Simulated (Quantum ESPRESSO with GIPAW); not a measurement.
# Be₃N₂: which site gives which ¹⁵N line

Be₃N₂, trigonal, space group R3m (No. 160). Shieldings were computed by the GIPAW method with PBEsol in Quantum ESPRESSO, after the atoms had been relaxed in the given cell. The axis gives shifts against the most shielded site, N(1), without a reference compound. The spectrum is drawn from the tensors for spinning at 5 kHz in 9.4 T, with lines 1.0 ppm wide; couplings between nuclei are left out.

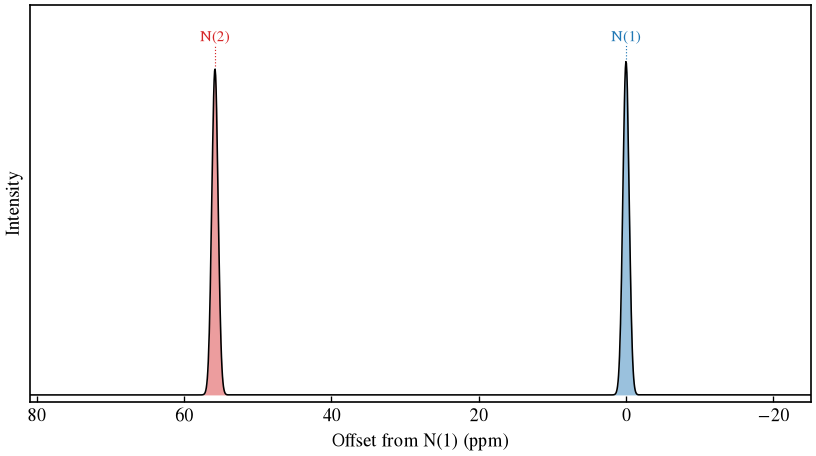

| site | neighbours | atoms in the computed cell | offset (ppm) |
| --- | --- | --- | --- |
| N(2) | five Be at 1.65 to 1.68 Å | 1 | 55.8 |
| N(1) | six Be at 1.78 to 1.84 Å | 1 | 0.0 |

The areas stand as 1 : 1, as the numbers of atoms on the sites do. N(1) is the most shielded site and therefore stands farthest to the right. Whether Be₃N₂ takes this structure at room conditions isn't tested here.

Wall times in the study that this comes from, which may hold more runs than are used here (PBEsol, Be3N2, 5 atoms, k-mesh 9×9×9, cutoff 55 Ry), all on 4 MPI ranks of Arm Neoverse V1, shared host:

| program | run | wall time |
| --- | --- | --- |
| Quantum ESPRESSO's pw.x | SCF | 71 s |
| Quantum ESPRESSO's gipaw.x | NMR shieldings | 6.3 min |

Each time is that of one step. Some steps read the files of earlier runs, which need not all be listed here.

[This study's Quantum ESPRESSO runs used a patched development version (8.0dev).]
